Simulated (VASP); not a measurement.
## Quasiparticle energies of AlAs in VASP

Wanted: how far GW moves the Kohn-Sham levels of AlAs. The cell is of the zinc-blende type, one of the forms listed for this formula. The start is a cell from a database of measured crystal structures.

Main program and level: VASP 6.6.1; PBE; plane waves and PAW (As_GW, Al_GW), in the first sound run; inputs show where later runs differ.

### Step 1. The structure

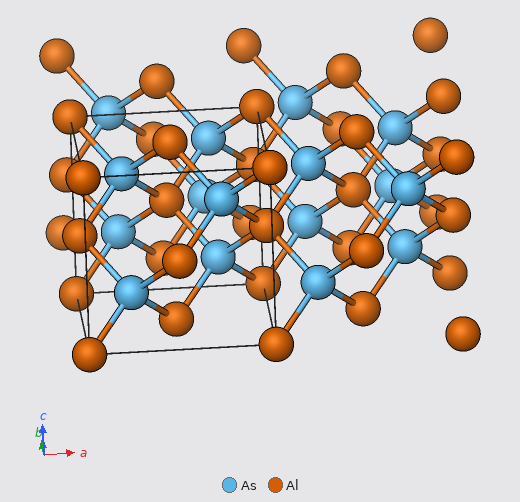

The cell as given, slightly off an axis (arsenic blue, aluminium orange). 2×2×1 cells are drawn. This picture shows the conventional cell, with its axes. Bonds to atoms that aren't drawn are left out. Some periodic images of atoms are drawn too.

Structure file:

```cif
data_structure
_symmetry_space_group_name_H-M 'P 1'
_symmetry_Int_Tables_number 1
_cell_length_a 4.0028
_cell_length_b 4.0028
_cell_length_c 4.0028
_cell_angle_alpha 60.000
_cell_angle_beta 60.000
_cell_angle_gamma 60.000
_cell_volume 45.35
loop_
_atom_site_label
_atom_site_type_symbol
_atom_site_fract_x
_atom_site_fract_y
_atom_site_fract_z
_atom_site_occupancy
As1 As 0.75000 0.75000 0.75000 1
Al2 Al 0.00000 0.00000 0.00000 1
```

### Step 2. Empty bands, functional PBE

ALGO = Exact makes the empty bands from the converged ground state in one step. LOPTICS writes the k-derivatives of the orbitals (WAVEDER), which give the long-wavelength limit of the screening.

INCAR

```
SYSTEM = AlAs
PREC = Accurate
ENCUT = 300
ISMEAR = 0
SIGMA = 0.01
LREAL = .FALSE.
GGA = PE
NBANDS = 296
ALGO = Exact
NELM = 1
LWAVE = .TRUE.
LCHARG = .FALSE.
LOPTICS = .TRUE.
NEDOS = 1000
CSHIFT = 0.1
```

POSCAR

```
AlAs
1.0
    0.0000000000      2.8304000000      2.8304000000
    2.8304000000      0.0000000000      2.8304000000
    2.8304000000      2.8304000000      0.0000000000
As Al
1 1
Direct
    0.7500000000      0.7500000000      0.7500000000
    0.0000000000      0.0000000000      0.0000000000
```

KPOINTS

```
Automatic mesh
0
Gamma
6 6 6
0 0 0
```

PAW data sets: As_GW and Al_GW (PBE family, release 64).

Launch:

```console
mpirun -np 8 vasp_std
```

The log of the run:

```text
[banner, memory and clock lines left out]
running    8 mpi-ranks, on    1 nodes
 distrk:  each k-point on    8 cores,    1 groups
 distr:  one band on    1 cores,    8 groups

 POSCAR found type information on POSCAR AsAl
 POSCAR found :  2 types and       2 ions
|                                                                             |
|           W    W    AA    RRRRR   N    N  II  N    N   GGGG   !!!           |
|           W    W   A  A   R    R  NN   N  II  NN   N  G    G  !!!           |
|           W    W  A    A  R    R  N N  N  II  N N  N  G       !!!           |
|           W WW W  AAAAAA  RRRRR   N  N N  II  N  N N  G  GGG   !            |
|           WW  WW  A    A  R   R   N   NN  II  N   NN  G    G                |
|           W    W  A    A  R    R  N    N  II  N    N   GGGG   !!!           |
|                                                                             |
|     For optimal performance we recommend to set                             |
|       NCORE = 2 up to number-of-cores-per-socket                            |
|     NCORE specifies how many cores store one orbital (NPAR=cpu/NCORE).      |
|     This setting can greatly improve the performance of VASP for DFT.       |
|     The default, NCORE=1 might be grossly inefficient on modern             |
|     multi-core architectures or massively parallel machines. Do your        |
|     Unfortunately you need to use the default for GW and RPA                |
|     calculations (for HF NCORE is supported but not extensively tested      |
|     yet).                                                                   |
|                                                                             |

 LDA part: xc-table for (Slater+PW92), standard interpolation
 found WAVECAR, reading the header
  number of bands has changed, file:    10 present:   296
  trying to continue reading WAVECAR, but it might fail
 POSCAR, INCAR and KPOINTS ok, starting setup
 FFT: planning ... GRIDC
 FFT: planning ... GRID_SOFT
 FFT: planning ... GRID
 reading WAVECAR
 random initialization beyond band           10
 the WAVECAR file was read successfully
 initial charge from wavefunction
 entering main loop
       N       E                     dE             d eps       ncg     rms          rms(c)
DIA:   1    -0.937173163936E+01   -0.93717E+01    0.00000E+00     0   0.000E+00
   1 F= -.93717316E+01 E0= -.93717316E+01  d E =0.000000E+00
 writing wavefunctions
 optical routines
 imaginary and real dielectric function
 recalculating local potential from charge density
 direction            1
 direction            2
 direction            3
```

Elapsed: 6.4 s, on 8 MPI ranks of AMD EPYC 7R43, shared host; peak memory 0.72 GiB.

Lines that name or quote the potential files are left out of all logs, and their timing lines are given in words.

OUTCAR, selected parts (step 2):

```text
ion  position               nearest neighbor table
   1  0.750  0.750  0.750-   2 2.45   2 2.45   2 2.45   2 2.45
   2  0.000  0.000  0.000-   1 2.45   1 2.45   1 2.45   1 2.45

  LATTYP: Found a face centered cubic cell.
 ALAT       =     5.6608000000

 Subroutine GETGRP returns: Found 24 space group operations
 (whereof 24 operations were pure point group operations)

The static configuration has the point symmetry T_d .

 Found     16 irreducible k-points:

   k-points           NKPTS =     16   k-points in BZ     NKDIM =     16   number of bands    NBANDS=    296

   dimension x,y,z NGX =    24 NGY =   24 NGZ =   24
   dimension x,y,z NGXF=    48 NGYF=   48 NGZF=   48

   ENCUT  =  300.0 eV  22.05 Ry    4.70 a.u.   5.65  5.65  5.65*2*pi/ulx,y,z

   NELECT =       8.0000    total number of electrons

 k-points in reciprocal lattice and weights: Automatic mesh
   0.00000000  0.00000000  0.00000000       0.005
   0.16666667  0.00000000  0.00000000       0.037
   0.33333333  0.00000000  0.00000000       0.037
   0.50000000  0.00000000  0.00000000       0.019
   0.16666667  0.16666667  0.00000000       0.028
   0.33333333  0.16666667  0.00000000       0.111
   0.50000000  0.16666667  0.00000000       0.111
  -0.33333333  0.16666667  0.00000000       0.111
  -0.16666667  0.16666667  0.00000000       0.056
[...]
-0.33333333  0.33333333  0.16666667       0.111
  -0.33333333  0.50000000  0.16666667       0.056

 average (electrostatic) potential at core
       1 -50.0331       2 -53.9673

 E-fermi :   3.6388

 k-point     1 :       0.0000    0.0000    0.0000
  band No.  band energies     occupation
      1      -8.4377      2.00000
      2       3.4305      2.00000
      3       3.4305      2.00000
      4       3.4305      2.00000
      5       5.4773      0.00000
      6       7.7140      0.00000
      7       7.7140      0.00000
      8       7.7140      0.00000
      9      12.2959      0.00000
    ...

 k-point     2 :       0.1667    0.0000    0.0000
  band No.  band energies     occupation
      1      -8.1692      2.00000
      2       1.3327      2.00000
      3       3.1670      2.00000
      4       3.1670      2.00000
      5       6.2486      0.00000
      6       8.1506      0.00000
      7       8.1506      0.00000
      8       8.6208      0.00000
      9      11.6616      0.00000
    ...

 k-point     3 :       0.3333    0.0000    0.0000
  band No.  band energies     occupation
      1      -7.4895      2.00000
      2      -1.0645      2.00000
      3       2.7659      2.00000
      4       2.7659      2.00000
      5       5.7928      0.00000
      6       8.2894      0.00000
      7       8.2894      0.00000
      8      10.9285      0.00000
      9      12.4724      0.00000
    ...

  Total        0.7640399      0.7640399      0.7640399      0.0000000      0.0000000     -0.0000000
  in kB       26.9931253     26.9931253     26.9931253      0.0000000      0.0000000     -0.0000000
  external PRESSURE =      26.9931253 kB  Pullay stress =       0.0000000 kB

  energy-cutoff  :      300.00
  volume of cell :       45.35
      direct lattice vectors                 reciprocal lattice vectors
     0.000000000  2.830400000  2.830400000    -0.176653477  0.176653477  0.176653477
     2.830400000  0.000000000  2.830400000     0.176653477 -0.176653477  0.176653477
     2.830400000  2.830400000  0.000000000     0.176653477  0.176653477 -0.176653477

 POSITION                                       TOTAL-FORCE (eV/Angst)
 -----------------------------------------------------------------------------------
      4.24560      4.24560      4.24560         0.000000      0.000000      0.000000
      0.00000      0.00000      0.00000        -0.000000     -0.000000     -0.000000
 -----------------------------------------------------------------------------------
    total drift:                                0.000002      0.000002      0.000002

  FREE ENERGIE OF THE ION-ELECTRON SYSTEM (eV)
  ---------------------------------------------------
  free  energy   TOTEN  =        -9.3717316394 eV

  energy  without entropy=       -9.3717316394  energy(sigma->0) =       -9.37173164

 plasma frequency squared (from intraband transitions) (eV^2)
  --------------------------------------------------------------------------------------
       0.000       0.000       0.000
       0.000       0.000       0.000
       0.000       0.000       0.000

[... 3 further parts left out ...]
```

WAVECAR now holds 296 bands for 8 electrons. Its independent-particle dielectric tensor has xx, yy, zz = 11.6, 11.6, 11.6 on this mesh, which isn't tested for convergence in mesh or bands and lacks local fields.

(Continued in part 2 of 8.)

[Lines on the potential files, build, host, timing and source positions are cut from VASP's logs without a mark.]

[Logs are printed without paths, hosts, clocks, repeated set-up lines and the standing remarks that a program may print on its own settings, such as how far it seeks lower states.]

[Hosts, paths, dates, database ids (printed as entryN), source tags and the programs' standing remarks are cut or masked in the printed files.]

[Pressures printed for these runs are not shown converged in the cutoff: they can be off by several GPa and have the wrong sign.]

[In band tables of VASP the shares of atoms and orbitals are scaled to a sum of 1 inside the atoms' spheres.]
